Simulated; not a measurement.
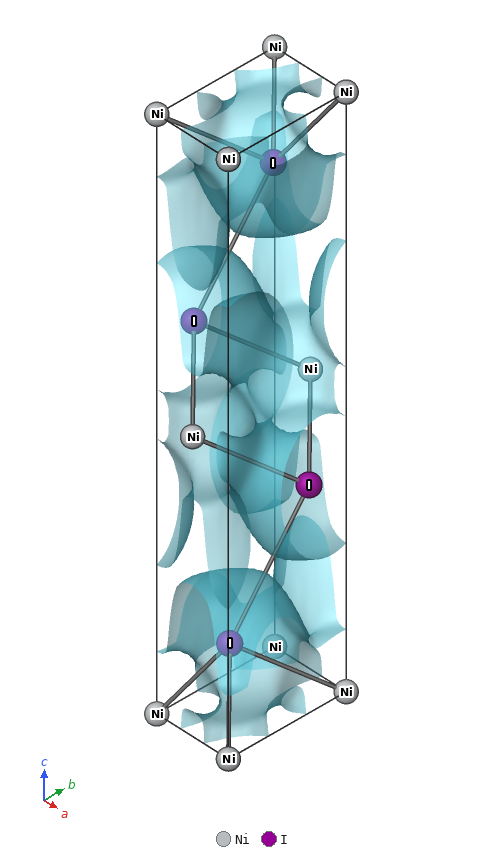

Figure 1: NiI2. Isosurface of the valence pseudo-density at 0.3 e/Å³ (cyan), seen slightly off an axis. Sticks mark near contacts.

Space group R-3m; computed pressure about 40 GPa in this cell; the SCF solution may not be the lowest one; Hubbard U of 3 eV on Ni d only; the program warned that a starting moment wasn't kept; spin-polarised, but the moments vanished.

Method: DFT PBE+U+D3(BJ), scalar-relativistic, plane waves, PAW.

In a PAW calculation such maps are meaningful between the atoms, not at the nuclei.

Q: What does this surface tell about the bonding?

A: At this value the density is joined into sheets; it holds about 90 % of the electrons treated as valence (semicore included). It bridges the shortest Ni–I (2.44 Å) contacts, where the density stays above the isovalue. It is pinched off along the shortest I–I (3.09 Å) contacts. On the grid the lowest density along these lines, outside the cores, is 0.53 e/Å³ (Ni–I, 2.44 Å) and 0.26 e/Å³ (I–I, 3.09 Å).

Run time: the PBE+U+D3(BJ) cell relaxation behind this (6 atoms in its input) took 7.3 min on 4 threads of Intel Xeon 6975P-C (Granite Rapids), with a peak memory of 5 GiB. The host was shared, and the program was a development build.
